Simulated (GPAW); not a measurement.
# Electron bands of BaAlGeH

BaAlGeH (space group P3m1, No. 156); a = 4.345 Å and c = 5.216 Å. The plot shows bands taken from an LDA calculation by GPAW (a plane-wave cutoff of 600 eV). Dots are the computed points. Zero is the top of the valence band.

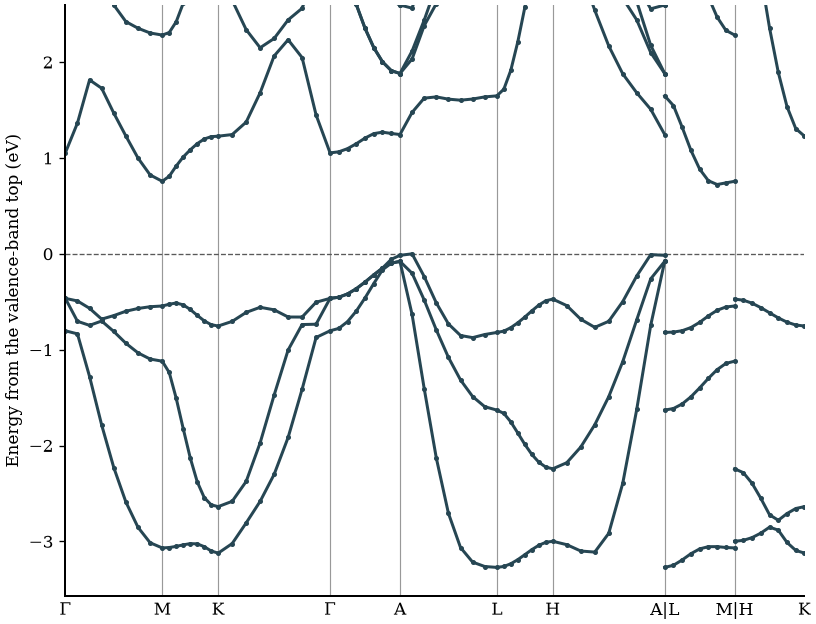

On the lines shown, the highest filled state is between A and L (about 12 % of the way from A), the lowest empty one between M and L (about 25 % of the way from M). That makes an indirect gap of 0.72 eV. Vertical transitions start at 1.26 eV, at A. Another maximum, between A and H (about 12 % of the way from A), lies only 8 meV lower. The uppermost set of filled bands, three in number, spans 3.3 eV on these lines. LDA as a rule gives too small a gap, so the measured one is probably larger. Spin–orbit coupling isn't included.

Measured cost of this study's runs, whether or not they are used above (GPAW, LDA, BaAlGeH, 4 atoms, cutoff 600 eV), all on 4 MPI ranks of Intel Xeon 6975P-C (Granite Rapids), shared host:

| run | k-mesh | wall time |
| --- | --- | --- |
| SCF | 6×6×6 | 6.6 s |
| bands | – | 9.5 s |

Each time is that of one step. Some steps read the files of earlier runs, which need not all be listed here.
